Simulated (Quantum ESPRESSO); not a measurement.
# SrTiO₃: electron bands

Tausonite (SrTiO₃) in the cubic space group Pm3̄m, a = 3.905 Å. The bands below were computed with PBE in Quantum ESPRESSO (a plane-wave cutoff of 1034 eV). Dots are the computed points. Zero is the top of the valence band.

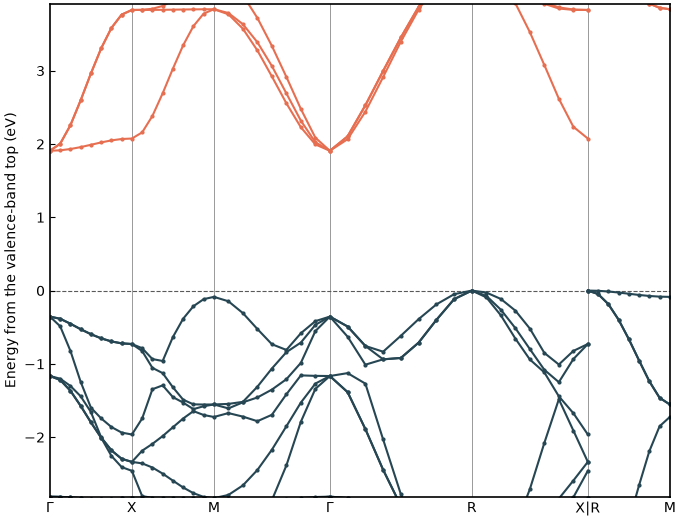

**Where on the path is the highest filled state?** At R.

**Where is the bottom of the conduction band?** At Γ.

**Is the gap on this path direct, and how large is it?** Indirect, 1.91 eV; the smallest vertical gap is 2.26 eV.

Gaps from PBE tend to fall short of measured ones, often by a third or more.

Wall times in the study that this comes from, which may hold more runs than are used here (Quantum ESPRESSO's pw.x, PBE, SrTiO3, 5 atoms, cutoff 76 Ry), all on 8 MPI ranks of Arm Neoverse V2, shared host:

| run | k-mesh | wall time |
| --- | --- | --- |
| SCF | 6×6×6 | 9.9 s |
| bands at fixed density | – | 6 s |

Each time is that of one step. Some steps read the files of earlier runs, which need not all be listed here.

[This study's Quantum ESPRESSO runs used version 7.5.]
